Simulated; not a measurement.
Mn$_{3}$Al

```yaml
crystal:
  lattice:
    - [2.84171, -2.84171, 0.00000]
    - [2.84171, 2.84171, 0.00000]
    - [0.00000, 0.00000, 5.22874]
  atoms:
    - { symbol: Mn, position: [0.50000, 0.00000, 0.25000] }
    - { symbol: Mn, position: [0.00000, 0.50000, 0.75000] }
    - { symbol: Mn, position: [0.00000, 0.50000, 0.25000] }
    - { symbol: Mn, position: [0.50000, 0.00000, 0.75000] }
    - { symbol: Mn, position: [0.00000, 0.00000, 0.00000] }
    - { symbol: Mn, position: [0.50000, 0.50000, 0.50000] }
    - { symbol: Al, position: [0.50000, 0.50000, 0.00000] }
    - { symbol: Al, position: [0.00000, 0.00000, 0.50000] }
```

Space group I4/mmm; a structure from a database of computed crystals, not necessarily the ambient phase; changed on purpose from its base cell (strain +0.000 along x and y, -0.080 along z, atoms carried along); computed pressure about 17 GPa in this cell; spin-polarised.

The calculation used an electronic-structure code, DFT PBEsol, scalar-relativistic, plane waves, PAW.

Core electrons are frozen (PAW), and the valence fields are smoothed inside the atomic spheres.

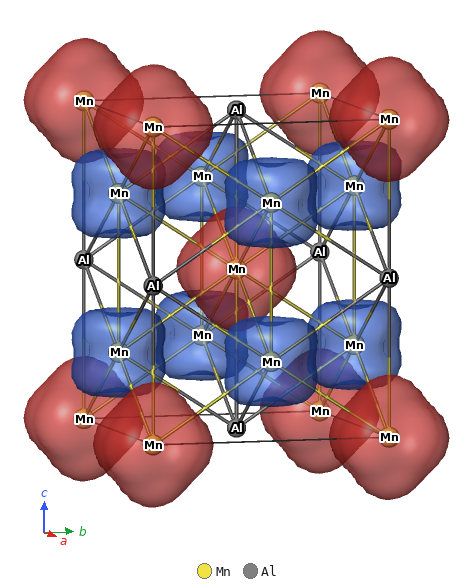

Figure 1. Isosurfaces of the spin density at +0.08 (red) and −0.08 e/Å³ (blue), seen slightly off an axis. Sticks mark near contacts.

Question: Where is the spin, and how is it ordered?

Answer: The spin density sits on Mn: +1.5 μB (×2) and −0.7 μB (×4) in one cell of 8 atoms: ferrimagnetic (opposed moments on unlike sites) in this solution. The cell of the calculation (4 atoms) carries 0.1 μB of net spin moment.

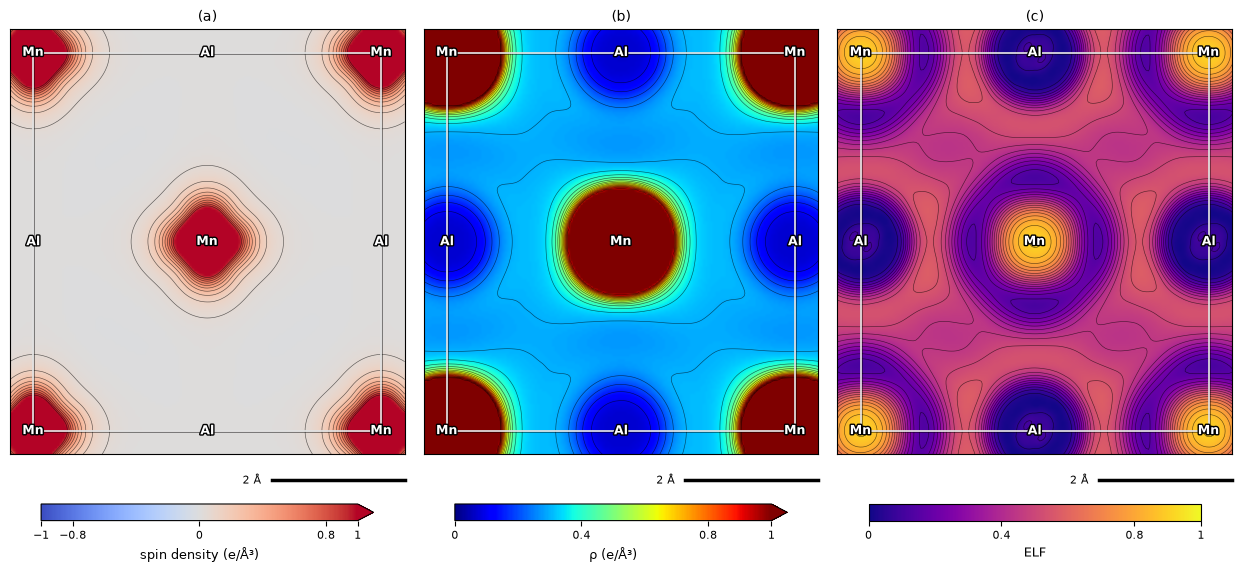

Figure 2. (a) spin density (up minus down); (b) valence pseudo-density; (c) ELF on the (11̄0) plane of the conventional cell.

Question: What does the map show?

Answer: The section cuts through Mn and Al sites. Mn–Al (2.61 Å): the density is about 0.32 e/Å³ at the midpoint; the ELF is about 0.40 at the midpoint. Between the atoms the lowest density in this plane is 0.27 e/Å³. The features right at Mn lie inside the PAW spheres, where the map follows smoothed inner orbitals and isn't to be read closely.

Question: Does the calculation make it a metal, or give it a gap?

Answer: It is metallic or semimetallic at this level of theory: no gap opens.

Time and hardware: the PBEsol single point behind this (4 atoms in its input) needed 40 s on 2 threads of Arm Neoverse V1, with a peak memory of 0.75 GiB. The command was `dft run input.yaml --threads 2 --pin off --max-ram 5120MiB --backend cpu --events-out ev --progress --plain --runs-dir out`. The host was shared, and the program was a development build.
